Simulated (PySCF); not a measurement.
**SiSn (triplet): changing the method**

What do other methods print for SiSn (triplet)?

The runs use PySCF 2.14.0; each script names its method and basis.

7 further runs of the same task are left out: 1 for a known fault of the program, 6 that didn't finish.

## Step 1: The starting structure

SiSn (triplet): 2 atoms, charge 0, spin multiplicity 3.

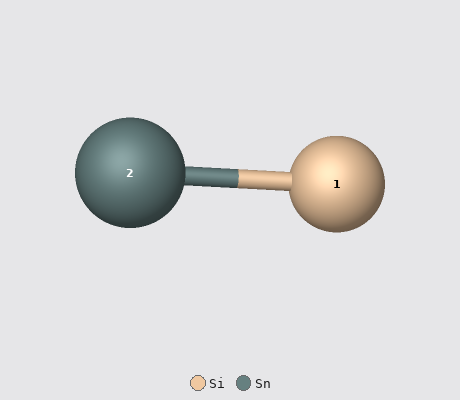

The starting geometry (silicon light orange, tin teal); atoms are numbered from 1 in the order of the file.

## Step 2: Base script

The input, input.py:

```python
from pyscf import gto, dft
from pyscf.geomopt.geometric_solver import optimize

mol = gto.M(
    atom='Si 0 0 0; Sn 0 0 2.219',
    basis='lanl2dz',
    ecp={'Si': 'lanl2dz', 'Sn': 'lanl2dz'},
    charge=0,
    spin=2,
    verbose=4,
)
mf = dft.UKS(mol, xc='m06l')
mf = mf.newton()
mf.kernel()
g = mf.nuc_grad_method()
g.grid_response = True
mol_eq = optimize(g.as_scanner(), maxsteps=30)
print('optimised geometry (angstrom)')
print(mol_eq.tostring('raw'))
print('orbital energies (hartree):', [e[max(0, n-3):n+3].round(4) for e, n in zip(mf.mo_energy, mol.nelec)])
```

Started as:

```bash
$ OMP_NUM_THREADS=1 python input.py
```

Output:

```text
PySCF version 2.14.0

[INPUT] verbose = 4
[INPUT] num. atoms = 2
[INPUT] num. electrons = 8
[INPUT] charge = 0
[INPUT] spin (= nelec alpha-beta = 2S) = 2
[INPUT] symmetry False subgroup None
[INPUT] Mole.unit = angstrom
[INPUT] Symbol           X                Y                Z      unit          X                Y                Z       unit  Magmom
[INPUT]  1 Si     0.000000000000   0.000000000000   0.000000000000 AA    0.000000000000   0.000000000000   0.000000000000 Bohr   0.0
[INPUT]  2 Sn     0.000000000000   0.000000000000   2.219000000000 AA    0.000000000000   0.000000000000   4.193302270410 Bohr   0.0

nuclear repulsion = 3.81560855102298
number of shells = 8
number of NR pGTOs = 24
number of NR cGTOs = 16
basis = lanl2dz
ecp = {'Si': 'lanl2dz', 'Sn': 'lanl2dz'}

******** <class 'pyscf.soscf.newton_ah.SecondOrderUKS'> ********
method = SecondOrderUKS
initial guess = minao
damping factor = 0
level_shift factor = 0
DIIS = <class 'pyscf.scf.diis.CDIIS'>
diis_start_cycle = 1
diis_space = 8
diis_damp = 0
SCF conv_tol = 1e-09
SCF conv_tol_grad = None
SCF max_cycles = 50
direct_scf = True
direct_scf_tol = 1e-13
number electrons alpha = 5  beta = 3
XC library pyscf.dft.libxc version 7.0.0
    S. Lehtola, C. Steigemann, M. J.T. Oliveira, and M. A.L. Marques.,  SoftwareX 7, 1–5 (2018)
XC functionals = m06l
    Y. Zhao and D. G. Truhlar.,  J. Chem. Phys. 125, 194101 (2006)
    Y. Zhao and D. G. Truhlar.,  J. Chem. Phys. 125, 194101 (2006)
    Y. Zhao and D. G. Truhlar.,  Theor. Chem. Acc. 120, 215 (2008)
radial grids:
    Treutler-Ahlrichs [JCP 102, 346 (1995); DOI:10.1063/1.469408] (M4) radial grids

becke partition: Becke, JCP 88, 2547 (1988); DOI:10.1063/1.454033
pruning grids: <function nwchem_prune>
grids dens level: 3
symmetrized grids: False
atomic radii adjust function: <function treutler_atomic_radii_adjust>
small_rho_cutoff = 0
******** <class 'pyscf.dft.uks.UKS'> Newton solver flags ********
SCF tol = 1e-09
conv_tol_grad = None
max. SCF cycles = 50
direct_scf = True
direct_scf_tol = 1e-13
max_cycle_inner = 12
max_stepsize = 0.05
ah_start_tol = 1e+09
ah_level_shift = 0
ah_conv_tol = 1e-12
ah_lindep = 1e-14
ah_start_cycle = 1
ah_max_cycle = 40
ah_grad_trust_region = 2.5
kf_interval = 4
kf_trust_region = 5
canonicalization = True
Set conv_tol_grad to 3.16228e-05
tot grids = 41144
[... the frontier-level lines of each cycle are left out ...]

Initial guess E= -7.083033699908  |g|= 0.173317
macro= 0  E= -7.12887322515594  delta_E= -0.0458395  |g|= 0.00212222  4 KF 15 JK
macro= 1  E= -7.12887105145033  delta_E= 2.17371e-06  |g|= 0.000508508  3 KF 16 JK
macro= 2  E= -7.12887490708446  delta_E= -3.85563e-06  |g|= 0.00016602  2 KF 9 JK
macro= 3  E= -7.12887490708636  delta_E= -1.90425e-12  |g|= 1.11104e-05  1 KF 2 JK
Canonicalize SCF orbitals
macro X = 4  E=-7.12887490708636  |g|= 1.11104e-05  total 11 KF 47 JK
converged SCF energy = -7.12887490708636  <S^2> = 2.0105768  2S+1 = 3.0070429
Create scanner for <class 'pyscf.grad.uks.Gradients'>
Create scanner for <class 'pyscf.soscf.newton_ah.SecondOrderUKS'>
input.py

Current date and time:

#|     Arguments passed to driver run_optimizer():      |#
logIni                    <dir>
maxiter                   30
----------------------------------------------------------
Custom engine selected.
Bonds will be generated from interatomic distances less than 1.20 times sum of covalent radii
6 internal coordinates being used (instead of 6 Cartesians)
Internal coordinate system (atoms numbered from 1):
Distance 1-2
Translation-X 1-2
Translation-Y 1-2
Translation-Z 1-2
Rotation-A 1-2
Rotation-B 1-2
Rotation-C 1-2
> ===== Optimization Info: ====
> Job type: Energy minimization
> Maximum number of optimization cycles: 30
> Initial / maximum trust radius (Angstrom): 0.100 / 0.300
> Convergence Criteria:
> Will converge when all 5 criteria are reached:
>  |Delta-E| < 1.00e-06
>  RMS-Grad  < 3.00e-04
>  Max-Grad  < 4.50e-04
>  RMS-Disp  < 1.20e-03
>  Max-Disp  < 1.80e-03
> === End Optimization Info ===

Geometry optimization cycle 1
Cartesian coordinates (Angstrom)
 Atom        New coordinates             dX        dY        dZ
  Si   0.000000   0.000000   0.000000    0.000000  0.000000  0.000000
  Sn   0.000000   0.000000   2.219000    0.000000  0.000000  0.000000

WARN: Mole.unit (angstrom) is changed to Bohr

New geometry
   1 Si     0.000000000000   0.000000000000   0.000000000000 AA    0.000000000000   0.000000000000   0.000000000000 Bohr
   2 Sn     0.000000000000   0.000000000000   2.219000000000 AA    0.000000000000   0.000000000000   4.193302270410 Bohr

******** <class 'pyscf.scf.hf.SecondOrderUKS_Scanner'> ********
method = SecondOrderUKS_Scanner
initial guess = minao
damping factor = 0
level_shift factor = 0
DIIS = <class 'pyscf.scf.diis.CDIIS'>
diis_start_cycle = 1
diis_space = 8
diis_damp = 0
SCF conv_tol = 1e-09
SCF conv_tol_grad = None
SCF max_cycles = 50
direct_scf = True
direct_scf_tol = 1e-13
number electrons alpha = 5  beta = 3
XC library pyscf.dft.libxc version 7.0.0
    S. Lehtola, C. Steigemann, M. J.T. Oliveira, and M. A.L. Marques.,  SoftwareX 7, 1–5 (2018)
XC functionals = m06l
    Y. Zhao and D. G. Truhlar.,  J. Chem. Phys. 125, 194101 (2006)
    Y. Zhao and D. G. Truhlar.,  J. Chem. Phys. 125, 194101 (2006)
    Y. Zhao and D. G. Truhlar.,  Theor. Chem. Acc. 120, 215 (2008)
radial grids:
    Treutler-Ahlrichs [JCP 102, 346 (1995); DOI:10.1063/1.469408] (M4) radial grids

becke partition: Becke, JCP 88, 2547 (1988); DOI:10.1063/1.454033
pruning grids: <function nwchem_prune>
grids dens level: 3
symmetrized grids: False
atomic radii adjust function: <function treutler_atomic_radii_adjust>
small_rho_cutoff = 0
******** <class 'pyscf.dft.uks.UKS'> Newton solver flags ********
SCF tol = 1e-09
conv_tol_grad = None
max. SCF cycles = 50
direct_scf = True
direct_scf_tol = 1e-13
max_cycle_inner = 12
max_stepsize = 0.05
ah_start_tol = 1e+09
ah_level_shift = 0
ah_conv_tol = 1e-12
ah_lindep = 1e-14
ah_start_cycle = 1
ah_max_cycle = 40
ah_grad_trust_region = 2.5
kf_interval = 4
kf_trust_region = 5
canonicalization = True
Set conv_tol_grad to 3.16228e-05
tot grids = 41144

Initial guess E= -7.12887490740955  |g|= 6.29793e-06
macro= 0  E= -7.1288749074539  delta_E= -4.43521e-11  |g|= 6.29793e-06  1 KF 2 JK
Canonicalize SCF orbitals
macro X = 1  E=-7.1288749074539  |g|= 6.29793e-06  total 2 KF 4 JK
converged SCF energy = -7.1288749074539  <S^2> = 2.0105762  2S+1 = 3.0070425

******** <class 'pyscf.grad.rhf.Gradients_Scanner'> for <class 'pyscf.scf.hf.SecondOrderUKS_Scanner'> ********
unit = Eh/Bohr
grid_response = True
--------------- SecondOrderUKS_Scanner gradients ---------------
         x                y                z
0 Si     0.0000000000    -0.0000000000     0.0759101138
1 Sn    -0.0000000000     0.0000000000    -0.0759101138
----------------------------------------------
cycle 1: E = -7.12887490745  dE = -7.12887  norm(grad) = 0.107353
Step    0 : Gradient = 7.591e-02/7.591e-02 (rms/max) Energy = -7.1288749075
Hessian Eigenvalues: 5.00000e-02 5.00000e-02 5.00000e-02 ... 5.00000e-02 5.00000e-02 1.80629e-01

Geometry optimization cycle 2
Cartesian coordinates (Angstrom)
 Atom        New coordinates             dX        dY        dZ
  Si  -0.000000   0.000000  -0.100000   -0.000000  0.000000 -0.100000
  Sn   0.000000  -0.000000   2.319000    0.000000 -0.000000  0.100000
New geometry
   1 Si    -0.000000000000   0.000000000000  -0.100000000003 AA   -0.000000000000   0.000000000000  -0.188972612463 Bohr
   2 Sn     0.000000000000  -0.000000000000   2.319000000003 AA    0.000000000000  -0.000000000000   4.382274882872 Bohr

******** <class 'pyscf.scf.hf.SecondOrderUKS_Scanner'> ********
method = SecondOrderUKS_Scanner
initial guess = minao
damping factor = 0
level_shift factor = 0
DIIS = <class 'pyscf.scf.diis.CDIIS'>
diis_start_cycle = 1
diis_space = 8
diis_damp = 0
SCF conv_tol = 1e-09
SCF conv_tol_grad = None
SCF max_cycles = 50
direct_scf = True
direct_scf_tol = 1e-13
number electrons alpha = 5  beta = 3
XC library pyscf.dft.libxc version 7.0.0
    S. Lehtola, C. Steigemann, M. J.T. Oliveira, and M. A.L. Marques.,  SoftwareX 7, 1–5 (2018)
XC functionals = m06l
    Y. Zhao and D. G. Truhlar.,  J. Chem. Phys. 125, 194101 (2006)
    Y. Zhao and D. G. Truhlar.,  J. Chem. Phys. 125, 194101 (2006)
    Y. Zhao and D. G. Truhlar.,  Theor. Chem. Acc. 120, 215 (2008)
radial grids:
    Treutler-Ahlrichs [JCP 102, 346 (1995); DOI:10.1063/1.469408] (M4) radial grids

becke partition: Becke, JCP 88, 2547 (1988); DOI:10.1063/1.454033
pruning grids: <function nwchem_prune>
grids dens level: 3
symmetrized grids: False
atomic radii adjust function: <function treutler_atomic_radii_adjust>
small_rho_cutoff = 0
******** <class 'pyscf.dft.uks.UKS'> Newton solver flags ********
SCF tol = 1e-09
conv_tol_grad = None
max. SCF cycles = 50
direct_scf = True
direct_scf_tol = 1e-13
max_cycle_inner = 12
max_stepsize = 0.05
ah_start_tol = 1e+09
ah_level_shift = 0
ah_conv_tol = 1e-12
ah_lindep = 1e-14
ah_start_cycle = 1
ah_max_cycle = 40
ah_grad_trust_region = 2.5
kf_interval = 4
kf_trust_region = 5
canonicalization = True
Set conv_tol_grad to 3.16228e-05
tot grids = 41144

Initial guess E= -7.14169627646347  |g|= 0.0305119
macro= 0  E= -7.14316843288537  delta_E= -0.00147216  |g|= 3.62053e-05  4 KF 14 JK
macro= 1  E= -7.14316848734646  delta_E= -5.44611e-08  |g|= 3.62053e-05  1 KF 5 JK
macro= 2  E= -7.14316835175729  delta_E= 1.35589e-07  |g|= 0.000127298  1 KF 8 JK
macro= 3  E= -7.14316835207178  delta_E= -3.1449e-10  |g|= 1.37142e-05  1 KF 3 JK
Canonicalize SCF orbitals
macro X = 4  E=-7.14316835207178  |g|= 1.37142e-05  total 8 KF 35 JK

converged SCF energy = -7.14316835207178  <S^2> = 2.0234329  2S+1 = 3.0155814

******** <class 'pyscf.grad.rhf.Gradients_Scanner'> for <class 'pyscf.scf.hf.SecondOrderUKS_Scanner'> ********
unit = Eh/Bohr
grid_response = True
--------------- SecondOrderUKS_Scanner gradients ---------------
         x                y                z
0 Si     0.0000000008     0.0000000009     0.0072817479
1 Sn    -0.0000000008    -0.0000000009    -0.0072817479
----------------------------------------------
cycle 2: E = -7.14316835207  dE = -0.0142934  norm(grad) = 0.0102979
Step    1 : Displace = 1.000e-01/1.000e-01 (rms/max) Trust = 1.000e-01 (=) Grad = 7.282e-03/7.282e-03 (rms/max) E (change) = -7.1431683521 (-1.429e-02) Quality = 0.905
Hessian Eigenvalues: 5.00000e-02 5.00000e-02 5.00000e-02 ... 5.00000e-02 5.00000e-02 1.81583e-01

Geometry optimization cycle 3
Cartesian coordinates (Angstrom)
 Atom        New coordinates             dX        dY        dZ
  Si  -0.000000  -0.000000  -0.110610   -0.000000 -0.000000 -0.010610
  Sn   0.000000   0.000000   2.329610    0.000000  0.000000  0.010610
New geometry
   1 Si    -0.000000024249  -0.000000027561  -0.110610405500 AA   -0.000000045823  -0.000000052083  -0.209023372922 Bohr
   2 Sn     0.000000024249   0.000000027561   2.329610405500 AA    0.000000045823   0.000000052083   4.402325643332 Bohr

******** <class 'pyscf.scf.hf.SecondOrderUKS_Scanner'> ********
method = SecondOrderUKS_Scanner
initial guess = minao
damping factor = 0
level_shift factor = 0
DIIS = <class 'pyscf.scf.diis.CDIIS'>
diis_start_cycle = 1
diis_space = 8
diis_damp = 0
SCF conv_tol = 1e-09
SCF conv_tol_grad = None
SCF max_cycles = 50
direct_scf = True
direct_scf_tol = 1e-13
number electrons alpha = 5  beta = 3
XC library pyscf.dft.libxc version 7.0.0
    S. Lehtola, C. Steigemann, M. J.T. Oliveira, and M. A.L. Marques.,  SoftwareX 7, 1–5 (2018)
XC functionals = m06l
    Y. Zhao and D. G. Truhlar.,  J. Chem. Phys. 125, 194101 (2006)
    Y. Zhao and D. G. Truhlar.,  J. Chem. Phys. 125, 194101 (2006)
    Y. Zhao and D. G. Truhlar.,  Theor. Chem. Acc. 120, 215 (2008)
radial grids:
    Treutler-Ahlrichs [JCP 102, 346 (1995); DOI:10.1063/1.469408] (M4) radial grids

becke partition: Becke, JCP 88, 2547 (1988); DOI:10.1063/1.454033
pruning grids: <function nwchem_prune>
grids dens level: 3
symmetrized grids: False
atomic radii adjust function: <function treutler_atomic_radii_adjust>
small_rho_cutoff = 0
******** <class 'pyscf.dft.uks.UKS'> Newton solver flags ********
SCF tol = 1e-09
conv_tol_grad = None
max. SCF cycles = 50
direct_scf = True
direct_scf_tol = 1e-13
max_cycle_inner = 12
max_stepsize = 0.05
ah_start_tol = 1e+09
ah_level_shift = 0
ah_conv_tol = 1e-12
ah_lindep = 1e-14
ah_start_cycle = 1
ah_max_cycle = 40
ah_grad_trust_region = 2.5
kf_interval = 4
kf_trust_region = 5
canonicalization = True
Set conv_tol_grad to 3.16228e-05
tot grids = 41144
Initial guess E= -7.14292273407964  |g|= 0.0150523
macro= 0  E= -7.14336177992928  delta_E= -0.000439046  |g|= 4.90393e-05  3 KF 12 JK
macro= 1  E= -7.14336177994876  delta_E= -1.9476e-11  |g|= 5.17986e-06  1 KF 2 JK
Canonicalize SCF orbitals
macro X = 2  E=-7.14336177994876  |g|= 5.17986e-06  total 5 KF 17 JK

converged SCF energy = -7.14336177994876  <S^2> = 2.0258188  2S+1 = 3.0171634

******** <class 'pyscf.grad.rhf.Gradients_Scanner'> for <class 'pyscf.scf.hf.SecondOrderUKS_Scanner'> ********
unit = Eh/Bohr
grid_response = True
--------------- SecondOrderUKS_Scanner gradients ---------------
         x                y                z
0 Si    -0.0000000026     0.0000000011     0.0024067847
1 Sn     0.0000000026    -0.0000000011    -0.0024067847
----------------------------------------------
cycle 3: E = -7.14336177995  dE = -0.000193428  norm(grad) = 0.00340371
Step    2 : Displace = 1.061e-02/1.061e-02 (rms/max) Trust = 1.414e-01 (+) Grad = 2.407e-03/2.407e-03 (rms/max) E (change) = -7.1433617799 (-1.934e-04) Quality = 1.325
Hessian Eigenvalues: 5.00000e-02 5.00000e-02 5.00000e-02 ... 5.00000e-02 5.00000e-02 1.21566e-01

Geometry optimization cycle 4
Cartesian coordinates (Angstrom)
 Atom        New coordinates             dX        dY        dZ
  Si   0.000000  -0.000000  -0.115849    0.000000 -0.000000 -0.005238
  Sn  -0.000000   0.000000   2.334849   -0.000000  0.000000  0.005238
New geometry
   1 Si     0.000000085490  -0.000000074116  -0.115848795984 AA    0.000000161554  -0.000000140059  -0.218922496269 Bohr
   2 Sn    -0.000000085490   0.000000074116   2.334848795984 AA   -0.000000161554   0.000000140059   4.412224766679 Bohr

******** <class 'pyscf.scf.hf.SecondOrderUKS_Scanner'> ********
method = SecondOrderUKS_Scanner
initial guess = minao
damping factor = 0
level_shift factor = 0
DIIS = <class 'pyscf.scf.diis.CDIIS'>
diis_start_cycle = 1
diis_space = 8
diis_damp = 0
SCF conv_tol = 1e-09
SCF conv_tol_grad = None
SCF max_cycles = 50
direct_scf = True
direct_scf_tol = 1e-13
number electrons alpha = 5  beta = 3
XC library pyscf.dft.libxc version 7.0.0
    S. Lehtola, C. Steigemann, M. J.T. Oliveira, and M. A.L. Marques.,  SoftwareX 7, 1–5 (2018)
XC functionals = m06l
    Y. Zhao and D. G. Truhlar.,  J. Chem. Phys. 125, 194101 (2006)
    Y. Zhao and D. G. Truhlar.,  J. Chem. Phys. 125, 194101 (2006)
    Y. Zhao and D. G. Truhlar.,  Theor. Chem. Acc. 120, 215 (2008)
radial grids:
    Treutler-Ahlrichs [JCP 102, 346 (1995); DOI:10.1063/1.469408] (M4) radial grids

becke partition: Becke, JCP 88, 2547 (1988); DOI:10.1063/1.454033
pruning grids: <function nwchem_prune>
grids dens level: 3
symmetrized grids: False
atomic radii adjust function: <function treutler_atomic_radii_adjust>
small_rho_cutoff = 0
******** <class 'pyscf.dft.uks.UKS'> Newton solver flags ********
SCF tol = 1e-09
conv_tol_grad = None
max. SCF cycles = 50
direct_scf = True
direct_scf_tol = 1e-13
max_cycle_inner = 12
max_stepsize = 0.05
ah_start_tol = 1e+09
ah_level_shift = 0
ah_conv_tol = 1e-12
ah_lindep = 1e-14
ah_start_cycle = 1
ah_max_cycle = 40
ah_grad_trust_region = 2.5
kf_interval = 4
kf_trust_region = 5
canonicalization = True
Set conv_tol_grad to 3.16228e-05
tot grids = 41144
Initial guess E= -7.14295880786898  |g|= 0.0147099
macro= 0  E= -7.14338706102181  delta_E= -0.000428253  |g|= 0.000135849  3 KF 11 JK
macro= 1  E= -7.14338706103185  delta_E= -1.00435e-11  |g|= 1.00289e-05  1 KF 2 JK
Canonicalize SCF orbitals
macro X = 2  E=-7.14338706103185  |g|= 1.00289e-05  total 5 KF 16 JK

converged SCF energy = -7.14338706103185  <S^2> = 2.0271115  2S+1 = 3.0180202

******** <class 'pyscf.grad.rhf.Gradients_Scanner'> for <class 'pyscf.scf.hf.SecondOrderUKS_Scanner'> ********
unit = Eh/Bohr
grid_response = True
--------------- SecondOrderUKS_Scanner gradients ---------------
         x                y                z
0 Si     0.0000001192     0.0000002676     0.0001388140
1 Sn    -0.0000001192    -0.0000002676    -0.0001388140
----------------------------------------------
cycle 4: E = -7.14338706103  dE = -2.52811e-05  norm(grad) = 0.000196313
Step    3 : Displace = 5.238e-03/5.238e-03 (rms/max) Trust = 2.000e-01 (+) Grad = 1.388e-04/1.388e-04 (rms/max) E (change) = -7.1433870610 (-2.528e-05) Quality = 1.061
Hessian Eigenvalues: 5.00000e-02 5.00000e-02 5.00000e-02 ... 5.00000e-02 5.00000e-02 1.14554e-01

Geometry optimization cycle 5
Cartesian coordinates (Angstrom)
 Atom        New coordinates             dX        dY        dZ
  Si  -0.000003  -0.000008  -0.116169   -0.000004 -0.000008 -0.000321
  Sn   0.000003   0.000008   2.335169    0.000004  0.000008  0.000321
New geometry
   1 Si    -0.000003480821  -0.000008084226  -0.116169419422 AA   -0.000006577798  -0.000015276974  -0.219528386757 Bohr
   2 Sn     0.000003480821   0.000008084226   2.335169419422 AA    0.000006577798   0.000015276974   4.412830657167 Bohr

******** <class 'pyscf.scf.hf.SecondOrderUKS_Scanner'> ********
method = SecondOrderUKS_Scanner
initial guess = minao
damping factor = 0
level_shift factor = 0
DIIS = <class 'pyscf.scf.diis.CDIIS'>
diis_start_cycle = 1
diis_space = 8
diis_damp = 0
SCF conv_tol = 1e-09
SCF conv_tol_grad = None
SCF max_cycles = 50
direct_scf = True
direct_scf_tol = 1e-13
number electrons alpha = 5  beta = 3
XC library pyscf.dft.libxc version 7.0.0
    S. Lehtola, C. Steigemann, M. J.T. Oliveira, and M. A.L. Marques.,  SoftwareX 7, 1–5 (2018)
XC functionals = m06l
    Y. Zhao and D. G. Truhlar.,  J. Chem. Phys. 125, 194101 (2006)
    Y. Zhao and D. G. Truhlar.,  J. Chem. Phys. 125, 194101 (2006)
    Y. Zhao and D. G. Truhlar.,  Theor. Chem. Acc. 120, 215 (2008)
radial grids:
    Treutler-Ahlrichs [JCP 102, 346 (1995); DOI:10.1063/1.469408] (M4) radial grids

becke partition: Becke, JCP 88, 2547 (1988); DOI:10.1063/1.454033
pruning grids: <function nwchem_prune>
grids dens level: 3
symmetrized grids: False
atomic radii adjust function: <function treutler_atomic_radii_adjust>
small_rho_cutoff = 0
******** <class 'pyscf.dft.uks.UKS'> Newton solver flags ********
SCF tol = 1e-09
conv_tol_grad = None
max. SCF cycles = 50
direct_scf = True
direct_scf_tol = 1e-13
max_cycle_inner = 12
max_stepsize = 0.05
ah_start_tol = 1e+09
ah_level_shift = 0
ah_conv_tol = 1e-12
ah_lindep = 1e-14
ah_start_cycle = 1
ah_max_cycle = 40
ah_grad_trust_region = 2.5
kf_interval = 4
kf_trust_region = 5
canonicalization = True
Set conv_tol_grad to 3.16228e-05
tot grids = 41144
Initial guess E= -7.1429754509359  |g|= 0.0142734
macro= 0  E= -7.14338716128577  delta_E= -0.00041171  |g|= 5.61192e-05  3 KF 12 JK
macro= 1  E= -7.14338716130029  delta_E= -1.45199e-11  |g|= 5.48474e-06  1 KF 2 JK
Canonicalize SCF orbitals
macro X = 2  E=-7.14338716130029  |g|= 5.48474e-06  total 5 KF 17 JK

converged SCF energy = -7.14338716130029  <S^2> = 2.0271914  2S+1 = 3.0180731

******** <class 'pyscf.grad.rhf.Gradients_Scanner'> for <class 'pyscf.scf.hf.SecondOrderUKS_Scanner'> ********
unit = Eh/Bohr
grid_response = True
--------------- SecondOrderUKS_Scanner gradients ---------------
         x                y                z
0 Si     0.0000000038     0.0000000005     0.0000032905
1 Sn    -0.0000000038    -0.0000000005    -0.0000032905
----------------------------------------------
cycle 5: E = -7.1433871613  dE = -1.00268e-07  norm(grad) = 4.65354e-06
Step    4 : Displace = 3.206e-04/3.206e-04 (rms/max) Trust = 2.828e-01 (+) Grad = 3.291e-06/3.291e-06 (rms/max) E (change) = -7.1433871613 (-1.003e-07) Quality = 1.192
Hessian Eigenvalues: 5.00000e-02 5.00000e-02 5.00000e-02 ... 5.00000e-02 5.00000e-02 1.14554e-01
Converged! =D

    #| If this code has benefited your research, please support us by citing: |#
    #| Wang, L.-P.; Song, C.C. (2016) "Geometry optimization made simple with |#
    #| translation and rotation coordinates", J. Chem, Phys. 144, 214108.     |#
    #|                                     |#
optimised geometry (angstrom)
Si         -0.00000348       -0.00000808       -0.11616942
Sn          0.00000348        0.00000808        2.33516942
orbital energies (hartree): [array([-0.2195, -0.2114, -0.2011, -0.0952, -0.0796,  0.0447]), array([-0.4804, -0.2981, -0.1806, -0.1801, -0.1601, -0.065 ])]
```

Wall time 23 s (1 thread of Arm Neoverse N1, shared host); peak memory 0.25 GiB.

Base result: at the starting geometry E(SCF) = -7.128875 Eh, 4 macro-iterations, ⟨S²⟩ = 2.011, optimised bond 2.451 Å in 5 steps; the optimisation lowers the energy by 0.395 eV.

The triplet is typed in the script; nothing here shows that it is the ground state.

Along the way:

```
step  energy from step 1 (hartree)
   1                      0.000000
   2                     -0.014293
   3                     -0.014487
   4                     -0.014512
   5                     -0.014512
```

The bond:

```
   bond  before (Å)  after (Å)  change (Å)
Si1–Sn2       2.219      2.451      +0.232
```

(Part 1 of 4 ends here.)
